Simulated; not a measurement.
**K3ScF6 (Fm-3m): band structure from a Python script**

Does K3ScF6 (Fm-3m) have a gap, and where are its band edges? Aim: a band structure, for K3ScF6 (Fm-3m), run from a script.

Computed with the Python package of the program. Level of theory: DFT PBE, plane waves, PAW.

**1. Starting point**

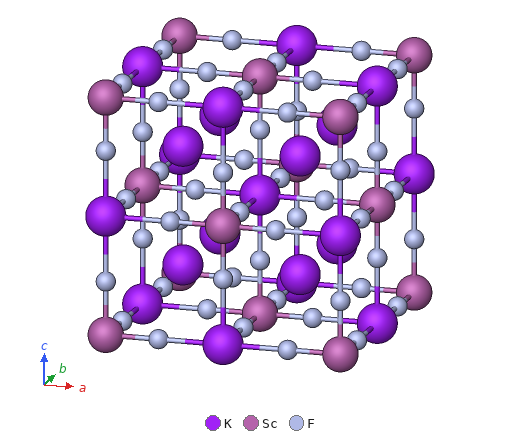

The starting structure, viewed slightly off an axis; potassium purple, scandium pink, fluorine light blue. The cell is the conventional one. Atoms on cell faces are repeated.

The script holds or builds the structure itself.

**2. Script**

Contents of k3scf6.py:

```python
# -*- coding: utf-8 -*-
"""Bands of K3ScF6 along a path through the zone."""

from pathlib import Path

import dft as az
import matplotlib.pyplot as plt
import numpy as np

vectors = np.array([
    [0.0, 4.47663, 4.47663],
    [4.47663, 0.0, 4.47663],
    [4.47663, 4.47663, 0.0],
])
system = (
    az.Lattice.of(vectors)
    .atom("K", [0.75, 0.75, 0.75])
    .atom("K", [0.25, 0.25, 0.25])
    .atom("K", [0.5, 0.5, 0.5])
    .atom("Sc", [0.0, 0.0, 0.0])
    .atom("F", [0.77543, 0.22457, 0.22457])
    .atom("F", [0.22457, 0.22457, 0.77543])
    .atom("F", [0.22457, 0.77543, 0.77543])
    .atom("F", [0.22457, 0.77543, 0.22457])
    .atom("F", [0.77543, 0.22457, 0.77543])
    .atom("F", [0.77543, 0.77543, 0.22457])
)

# high-symmetry points in fractions of the reciprocal vectors
path = [
    ("G", (0.0, 0.0, 0.0)),
    ("X", (0.5, 0.0, 0.5)),
    ("U", (0.625, 0.25, 0.625)),
]
job = (
    system.calculation()
    .basis(18 * az.Ha)
    .occupations("fixed")
    .kpoints(4)
    .band_structure([point for _, point in path], intervals=4)
    .density()
    .potential()
    .electron_localization_function()
    .output_files(volumetric_format="npy")
)
session = job.session()
planned = session.plan(threads=1)
out = planned.execute()
report = out.report

for key in ("converged", "n_iterations", "n_electrons", "n_kpoints", "n_pw", "n_symmetry_ops", "free_energy_ev", "fermi_energy_ev"):
    print(f"{key:18s} {report[key]}")

folder = Path(out.write_results("fields"))
for name in sorted(p.name for p in folder.glob("*.npy")):
    field = np.load(folder / name)
    print(f"{name:16s} {str(field.shape):16s} min {field.min():10.4f}  mean {field.mean():10.4f}  max {field.max():10.4f}")

used = report["setup"]
print("cutoffs (eV):", used["ecut_ev"], used["ecutrho_ev"], " FFT grid:", used["fft_dense"])
print("cell volume {:.3f} A^3, {} symmetry operations".format(used["cell_volume_ang3"], used["n_sym_ops"]))

bands = out.band_structure()
fermi = bands.fermi_energy_ev
reciprocal = 2 * np.pi * np.linalg.inv(out.lattice.cell_ang).T
steps = np.linalg.norm(np.diff(bands.kpoints_frac @ reciprocal, axis=0), axis=1)
distance = np.concatenate([[0], np.cumsum(steps)])
fig, ax = plt.subplots(figsize=(5, 4))
for channel, colour in zip(bands.channels, ("C0", "C3")):
    ax.plot(distance, channel.eigenvalues_ev - fermi, colour, lw=1)
ax.set_xticks(distance[::4], [label for label, _ in path])
ax.set(ylim=(-8, 8), ylabel="E - E_F (eV)", xlim=(0, distance[-1]))
ax.grid(axis="x")
fig.savefig("bands.png", dpi=100)
first = bands.channels[0].eigenvalues_ev - fermi
near = np.argsort(np.abs(first.mean(axis=0)))[:4]
for band in sorted(near):
    print(f"band {band + 1}: {first[:, band].min():.3f} to {first[:, band].max():.3f} eV")
```

**3. The run**

Started as:

```console
python k3scf6.py
```

The program printed:

```text
converged          True
n_iterations       6
n_electrons        80.0
n_kpoints          8
n_pw               4477
n_symmetry_ops     48
free_energy_ev     -11615.403902050948
fermi_energy_ev    0.9978041377690046
elf.npy          (48, 48, 48)     min     0.0020  mean     0.2680  max     0.8801
rho.npy          (48, 48, 48)     min     0.0065  mean     0.4459  max    13.9489
v_es.npy         (48, 48, 48)     min   -84.6192  mean     2.7223  max     9.0086
v_tot.npy        (48, 48, 48)     min  -109.4898  mean    -5.5930  max     6.0270
cutoffs (eV): 489.804952427784 1959.219809711136  FFT grid: [48, 48, 48]
cell volume 179.425 A^3, 48 symmetry operations
band 37: -0.318 to -0.193 eV
band 38: -0.268 to 0.000 eV
band 39: -0.263 to 0.000 eV
band 40: -0.058 to 0.000 eV
```

Wall time 9.2 s (1 thread, shared host).

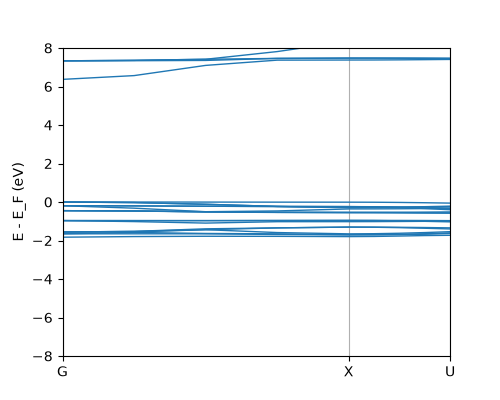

The script's own figure, bands.png.

**4. What the engine kept of the run**

From the engine's report, whether the script printed it or not:

```tsv
item	value
SCF cycles in all	6
k-points solved	8
plane waves	4477
bands	50
valence electrons	80
free energy (eV)	-11615.40390
Fermi level (eV)	0.998
lowest empty less highest filled level on the mesh, by band count (eV)	6.370
```

**5. Bands along the path**

The run's results hold a band table, bands.tsv.

bands.tsv at the labelled points (eV, zero at the valence-band top; the bands nearest the gap):

```tsv
point	band 37	band 38	band 39	band 40	band 41	band 42	band 43	band 44
Γ	-0.19	0.00	0.00	0.00	6.37	7.33	7.33	7.33
X	-0.29	-0.24	-0.24	-0.01	7.38	7.48	7.48	8.35
U	-0.32	-0.24	-0.22	-0.06	7.41	7.46	7.46	8.61
```

Highest filled and lowest empty level along the path:

```
distance (1/Å)  highest filled (eV)  lowest empty (eV)
          0.00                 0.00               6.37
          0.70                -0.01               7.38
          0.95                -0.06               7.41
```

**6. Density on the grid**

Axes a, b and c in the maps are those of the conventional cell.

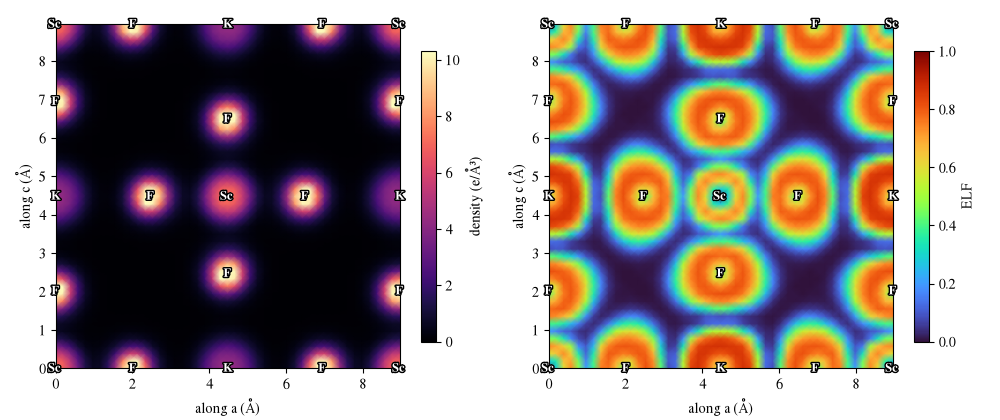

Density (left) and ELF (right) in the ac plane at y = 0.000 (fractional), which holds K and Sc and F. Only atoms in the plane are labelled; the density scale stops at 10.31 e/Å³. Both are smooth PAW fields of the valence electrons: close to the nuclei they are not physical.

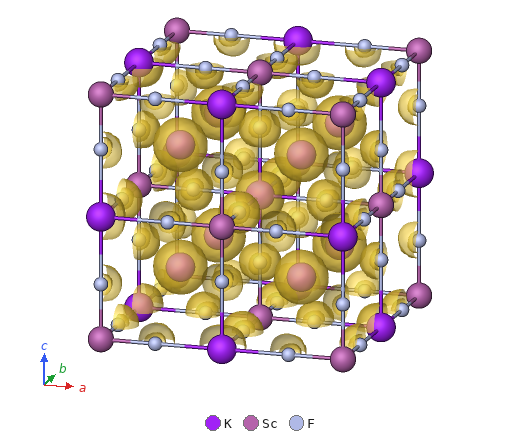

Surface of ELF = 0.76, a little under the main maxima, drawn in one cell.

Maxima of ELF outside the ion cores: 0.82 in the shell around F, 0.6 Å from F.

**7. The same input on the command line**

The engine's input of that run, saved to a file, gives the whole log.

Contents of input.yaml:

```yaml
crystal:
  lattice:
    - [0.0, 4.47663, 4.47663]
    - [4.47663, 0.0, 4.47663]
    - [4.47663, 4.47663, 0.0]
  atoms:
    - { symbol: K, position: [0.75, 0.75, 0.75] }
    - { symbol: K, position: [0.25, 0.25, 0.25] }
    - { symbol: K, position: [0.5, 0.5, 0.5] }
    - { symbol: Sc, position: [0.0, 0.0, 0.0] }
    - { symbol: F, position: [0.77543, 0.22457, 0.22457] }
    - { symbol: F, position: [0.22457, 0.22457, 0.77543] }
    - { symbol: F, position: [0.22457, 0.77543, 0.77543] }
    - { symbol: F, position: [0.22457, 0.77543, 0.22457] }
    - { symbol: F, position: [0.77543, 0.22457, 0.77543] }
    - { symbol: F, position: [0.77543, 0.77543, 0.22457] }
basis:
  ecutwfc: 489.8049524278
kpoints:
  mp_grid: { grid: [4, 4, 4] }
  band_path:
    path: [[0.0, 0.0, 0.0], [0.5, 0.0, 0.5], [0.625, 0.25, 0.625]]
    npoints: 4
scf:
  occupations: { method: fixed }
output:
  write_density: true
  write_potential: true
  volumetric_format: npy
  elf: true
```

Started as:

```console
dft run input.yaml --threads 1 --pin off --max-ram 3072MiB --backend cpu --events-out ev --progress --plain --runs-dir out
```

The program printed:

```text
Warning: RAYON_NUM_THREADS=1 ignored (pool sized by the plan → 1); use --threads N
Engine: dft, x86_64-unknown-linux-gnu
Pseudopotentials: kind: paw
Pseudopotential: K, paw, valence charge 9, recommended cutoff 420 eV (normal), K.paw
Pseudopotential: Sc, paw, valence charge 11, recommended cutoff 420 eV (normal), Sc.paw
Pseudopotential: F, paw, valence charge 7, recommended cutoff 420 eV (normal), F.paw
Functional definition: PBE
  parameter kappa = 0.804
  parameter beta = 0.06672455060314922
  exchange = pbe_x(kappa = kappa, mu = beta*pi^2/3)
  correlation = pbe_c(beta = beta)
Crystal: 10 atoms, lattice volume = 179.425 Å³
Basis set: ecut = 489.8049524278 eV, 4477 PW (Γ)
Bands: 50, of which v1, the nominal top of the filled ones, is band 40 counted from 1 (39 counted from 0)
Symmetry: 48 space group operations
Space group: Fm-3m (ITA 225), of the structure as read, at distance tolerance 5.6e-5 Å
k-points: 8 of 64
Non-local potential: K, projectors of the file, l = 0: 3, l = 1: 2, l = 2: 2
Non-local potential: Sc, projectors of the file, l = 0: 3, l = 1: 2, l = 2: 3, l = 3: 1
Non-local potential: F, projectors of the file, l = 0: 2, l = 1: 2, l = 2: 1
PAW form: soft (Blöchl's): semilocal exchange-correlation on the pseudo side does not see the compensation charge
PAW one-centre angular grid: K, 110 points (default); XC on 64 Gauss nodes
PAW one-centre angular grid: Sc, 590 points (default); XC on 64 Gauss nodes
PAW one-centre angular grid: F, 110 points (default); XC on 64 Gauss nodes
Initial density: superposition of atomic densities (neutral atoms: chi_scale 0, normalization atom), corrected by the library's trained network
Initial wavefunctions: pseudopotential atomic-orbital guess
Functional: x = pbe(κ = 0.804, μ = 0.2195149727645171), c = pbe(β = 0.06672455060314922)
SCF iter   1: F=—  HF=-11615.403956 eV  |F-HF|=—  |Δ(HF+E_count)|=         —  Δρ=1.00e-3  dr2=6.25e-4  ethr=1.77e-3  ⟨swp⟩=4.4  Hψ=1451  notcnv=0  defer=53
preconditioner: auto → Resta (q_TF=auto, 2.385 Å⁻¹)  ε∞=2.9  [insulator: Δε(μ)=6.371 eV  Ē_g=17.323 eV  n_scr=50 (ndim 8)  ℏωp=23.8 eV  f_vac=0.155  ε∞_Penn≈2.9]
SCF iter   2: F=—  HF=-11615.403871 eV  |F-HF|=—  |Δ(HF+E_count)|=   8.48e-5  Δρ=4.52e-4  dr2=1.69e-4  ethr=7.82e-7  ⟨swp⟩=2.1  Hψ=806  notcnv=0  defer=59
SCF iter   3: F=—  HF=-11615.404024 eV  |F-HF|=—  |Δ(HF+E_count)|=   1.53e-4  Δρ=2.25e-4  dr2=4.03e-5  ethr=2.11e-7  ⟨swp⟩=2.0  Hψ=492  notcnv=0  defer=54
SCF iter   4: F=—  HF=-11615.403902 eV  |F-HF|=—  |Δ(HF+E_count)|=   1.23e-4  Δρ=2.57e-5  dr2=2.40e-6  ethr=5.03e-8  ⟨swp⟩=2.1  Hψ=534  notcnv=0  defer=51
SCF iter   5: F=—  HF=-11615.403902 eV  |F-HF|=—  |Δ(HF+E_count)|=   5.36e-7  Δρ=9.56e-6  dr2=2.10e-7  ethr=3.00e-9  ⟨swp⟩=2.0  Hψ=502  notcnv=0  defer=52
SCF iter   6: F=-11615.403902 eV  HF=-11615.403902 eV  |F-HF|=2.21e-9  |Δ(HF+E_count)|=   1.93e-9  Δρ=2.23e-6  dr2=5.79e-9  ethr=1.25e-10  ⟨swp⟩=9.9  Hψ=1503  notcnv=0
SCF 1 converged in 6 iterations: F = -11615.403902 eV  dr2 = 5.79e-9
NSCF: frozen V_eff on 9 k-points
SCF converged after 6 iterations
Free energy (F): -11615.403902 eV
Harris-Foulkes:  -11615.403902 eV  (|F-HF|=2.21e-9)
Internal energy: -11615.403902 eV  (E = F + TS)
E sigma→0 (E₀):  -11615.403902 eV
Fermi energy:    0.997804 eV
--- Per-component energies (eV) ---
  E_band       = -745.848625
  E_kinetic    = 2268.046037
  E_local      = -6769.846918  (includes V_loc(G=0)·N_el)
  E_nonlocal   = 556.364425
  E_hartree    = 2520.035277
  E_xc         = -994.260616
  E_vxc        = -1244.627514  (∫ρ·V_xc dr)
  E_paw        = -4502.340056  (= ΣΔE_a)
  E_vpaw       = -595.862274  (= ΣTr[D̂ρ^β])
  E_aug_tail   = 0.007261  (compensation charges beyond the density's cutoff)
  E_ewald      = -4693.409313
  E_smearing   = -0.000000  (= −TS)
  E_closure    = 0.000000  (closes the sum)
  Σ components = -11615.403902   (vs F -11615.403902, Δ=0.00e0)
--- Band table (eV; the first three rows and the last of 8) ---
  k-point 0: bands = ["-44.4541", "-25.6881", "-25.6788", "-23.8600", "-23.3921", "-23.3921", "-23.3921", "-18.3961", "-18.2488", "-18.2488", "-17.8543", "-17.8543", "-17.8543", "-9.1913", "-9.1913", "-9.1913", "-9.1447", "-9.1447", "-9.1447", "-7.4356", "-7.4356", "-7.4356", "-0.8309", "-0.6544", "-0.6544", "-0.5623", "-0.5623", "-0.5623", "0.0321", "0.0321", "0.0321", "0.5483", "0.5483", "0.5483", "0.8047", "0.8047", "0.8047", "0.9978", "0.9978", "0.9978", "7.3679", "8.3312", "8.3312", "8.3312", "10.0560", "10.0560", "10.9515", "10.9515", "10.9515", "10.9615"]
  k-point 1: bands = ["-44.4541", "-25.6866", "-25.6799", "-23.8642", "-23.3920", "-23.3920", "-23.3867", "-18.4163", "-18.2631", "-18.2631", "-17.8395", "-17.8395", "-17.8376", "-9.1814", "-9.1814", "-9.1729", "-9.1481", "-9.1481", "-9.1374", "-7.4491", "-7.4431", "-7.4431", "-0.6779", "-0.5472", "-0.5416", "-0.5416", "-0.4975", "-0.4975", "-0.0874", "0.0103", "0.0103", "0.4601", "0.4601", "0.5858", "0.5881", "0.7088", "0.7088", "0.9347", "0.9347", "0.9569", "7.9302", "8.3801", "8.3801", "8.3828", "10.2790", "10.2790", "10.6179", "10.9718", "10.9718", "11.2536"]
  k-point 2: bands = ["-44.4541", "-25.6832", "-25.6829", "-23.8684", "-23.3918", "-23.3918", "-23.3812", "-18.4355", "-18.2765", "-18.2765", "-17.8256", "-17.8256", "-17.8220", "-9.1647", "-9.1647", "-9.1583", "-9.1583", "-9.1434", "-9.1411", "-7.4625", "-7.4506", "-7.4506", "-0.5386", "-0.4244", "-0.4244", "-0.3991", "-0.3741", "-0.3741", "-0.2596", "-0.0511", "-0.0511", "0.3122", "0.3427", "0.3427", "0.6274", "0.6274", "0.6342", "0.8643", "0.8643", "0.9051", "8.4198", "8.4281", "8.4281", "9.2429", "9.2771", "10.5563", "10.5563", "11.1399", "11.1399", "11.3888"]
  k-point 7: bands = ["-44.4541", "-25.6829", "-25.6829", "-23.8630", "-23.3922", "-23.3922", "-23.3884", "-18.4198", "-18.2648", "-18.2427", "-17.8572", "-17.8572", "-17.8257", "-9.1700", "-9.1694", "-9.1551", "-9.1551", "-9.1279", "-9.1263", "-7.4533", "-7.4366", "-7.4366", "-0.7525", "-0.6945", "-0.5315", "-0.5315", "-0.3952", "-0.3050", "-0.0924", "0.0179", "0.0179", "0.4329", "0.4329", "0.4729", "0.5369", "0.6951", "0.6951", "0.7067", "0.8813", "0.8813", "8.4300", "8.4300", "8.4729", "9.8383", "9.8383", "9.9208", "10.5485", "10.6641", "11.2200", "11.2200"]
```

Wall time 6.9 s (1 thread of an x86-64 CPU, shared host); peak memory 0.49 GiB.

Script and command line differ by 0.000 meV in the energy.

**8. What came out**

| quantity | value |
| --- | --- |
| free energy | -11615.4039 eV (-1161.5404 eV/atom) |
| gap on the path | 6.37 eV, direct |
| valence top / conduction bottom | at Γ / at Γ |
| highest ELF outside the cores | 0.82, in the shell around F |

**Reading.** Along this path the gap is 6.37 eV and direct, from the valence top at Γ to the conduction bottom at Γ. Expect the measured gap to be wider: this rung tends to fall short. Caveats:
- Total energies depend on the potentials; only differences at equal settings carry meaning. A total without «per atom» is that of the cell as typed.
- No spin polarisation was allowed.
- With fixed filling the reported Fermi level is the top filled level among the k-points of the SCF.
- The zero of the levels is a convention of the potentials, so an absolute Fermi energy is no work function.
- No functional is typed, so the default, PBE, holds.
- Grid values close to the nuclei reflect the PAW or pseudopotential construction, not the all-electron fields.
- The structure comes from a database of computed cells and needn't be a stable or known phase.
- Gaps and levels are Kohn-Sham values on a finite set of k-points.
